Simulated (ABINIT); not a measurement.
# Band structure of PtS₂

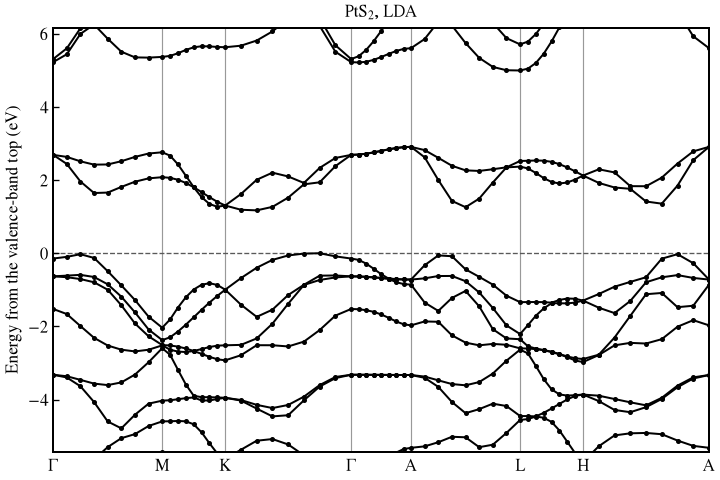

PtS₂, trigonal, space group P3̄m1 (No. 164), with a = 3.549 Å and c = 5.597 Å. These bands were computed with LDA in ABINIT (a plane-wave cutoff of 925 eV). Dots are the computed points. Zero is the top of the valence band.

On the lines shown, the highest filled state is between Γ and K (about 25 % of the way from Γ), the lowest empty one between K and Γ (about 25 % of the way from K). That makes an indirect gap of 1.17 eV. Vertical transitions start at 1.45 eV, between K and Γ (about 38 % of the way from K). Gaps from LDA tend to fall short of measured ones, often by a third or more. Spin–orbit coupling is left out; with Pt in the crystal it would split and shift some of these bands, gaps included.

Measured cost of this study's runs, whether or not they are used above (ABINIT, LDA, PtS2, 3 atoms, cutoff 34 Ha), all on 4 MPI ranks of Arm Neoverse V1, shared host:

| run | k-mesh | wall time |
| --- | --- | --- |
| SCF | 6×6×4 | 23 s |
| bands | – | 34 s |

Each time is that of one step. Some steps read the files of earlier runs, which need not all be listed here.
